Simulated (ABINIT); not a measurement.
# ZnSe: electron bands

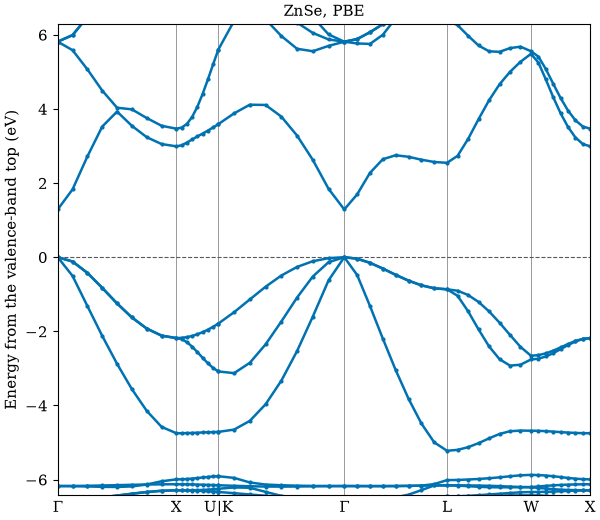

Stilleite (ZnSe) (space group F4̄3m, No. 216), with a = 5.668 Å. The plot shows bands taken from a PBE calculation by ABINIT (a plane-wave cutoff of 1306 eV). Dots are the computed points. Zero is the top of the valence band.

Both band edges lie at Γ on this path. The smallest gap on the path, 1.29 eV, is a vertical one to within 0.01 eV. The top valence bands (3 of them) reach down to −5.2 eV. Gaps from PBE tend to fall short of measured ones, often by a third or more. The run leaves out spin–orbit coupling, which splits some of these bands by up to a few tenths of an eV.

| point | highest filled (eV) | lowest empty (eV) | difference (eV) |
| --- | --- | --- | --- |
| Γ | 0.00 | 1.29 | 1.29 |
| X | −2.18 | 2.99 | 5.17 |
| U | −1.79 | 3.59 | 5.38 |
| K | −1.79 | 3.59 | 5.38 |
| L | −0.87 | 2.55 | 3.41 |
| W | −2.66 | 5.49 | 8.14 |

Wall times in the study that this comes from, which may hold more runs than are used here (ABINIT, PBE, ZnSe, 2 atoms, cutoff 48 Ha), all on 8 MPI ranks of Arm Neoverse V1, shared host:

| run | k-mesh | wall time |
| --- | --- | --- |
| SCF | 6×6×6 | 16 s |
| bands | – | 17 s |

Each time is that of one step. Some steps read the files of earlier runs, which need not all be listed here.
